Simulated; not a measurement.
# Valence spectra of Rb from ultraviolet to X-rays

Rb, cubic, space group Im3̄m (No. 229), with a = 5.605 Å. Computed with PBE (a plane-wave cutoff of 420 eV and 10 × 10 × 10 k-points); the density of states was taken on 14 × 14 × 14 k-points. Each shell's density of states is weighted with its atomic cross section and its angular factor (linearly polarised light, analyser at 30°) and broadened (Gaussian of 0.45 eV, Lorentzian of 0.2 eV).

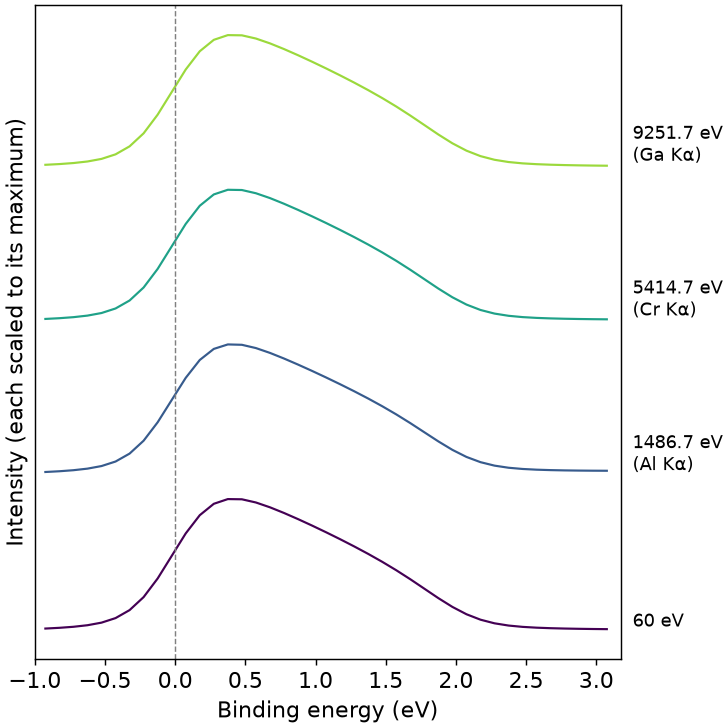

Shares of the plotted intensity:

| photon energy | Rb 5s (%) | Rb 4p (%) |
| --- | --- | --- |
| 60 eV | 96 | 3 |
| 1486.7 eV (Al Kα) | 90 | 8 |
| 5414.7 eV (Cr Kα) | 95 | 4 |
| 9251.7 eV (Ga Kα) | 96 | 2 |

The strongest peak in the plot stays near 0.4 eV at every photon energy. Other strong lines lie outside the plot: Rb 4p at 13.0 eV and Rb 4s at 28.9 eV. With the lifetime broadening chosen here, their tails reach into the plot and count in the shares.

Measured spectra hold satellites and a background too, and their peaks are shifted by self-energy effects.

Cost of the run (SCF, fields at the nuclei and DOS, PBE, Rb, 1 atom, k-mesh 10×10×10, cutoff 420 eV, dense mesh 14×14×14): 1.8 s of wall time on 4 threads of Intel Xeon Platinum 8488C (Sapphire Rapids), shared host.
